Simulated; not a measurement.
# Atoms in LuSeO₃F

LuSeO₃F, monoclinic, space group P2₁/m (No. 11); a = 4.296 Å, b = 6.885 Å, c = 6.460 Å and β = 96.5°. Cell and atoms were relaxed with PBEsol.

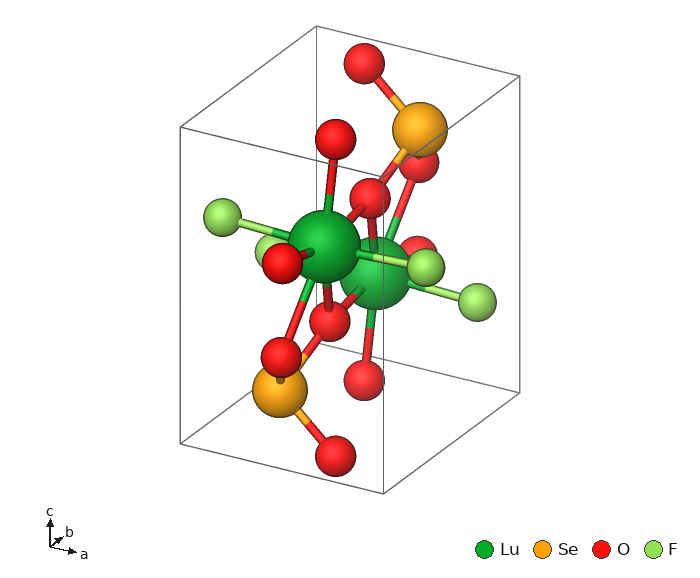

Thin lines mark the conventional cell. Atoms beyond the cell are drawn where they complete the neighbours of those inside.

Each Lu has five O and two F neighbours, 2.14–2.33 Å away, at the corners of a distorted pentagonal bipyramid. Each Se has three O neighbours, 1.68–1.73 Å away. Each F is bound to two Lu. Taken together, the bonds run through the whole crystal in three dimensions.

With 2 formula units in a cell of 189.8 Å³ the density is 5.61 g/cm³. The structure is taken as given: this run doesn't tell whether it is the form that the compound takes at room conditions.

Run time: 1.9 min on 4 threads of Arm Neoverse V1, shared host (cell relaxation, PBEsol, LuSeO3F, 12 atoms, k-mesh 6×4×4, cutoff 420 eV).
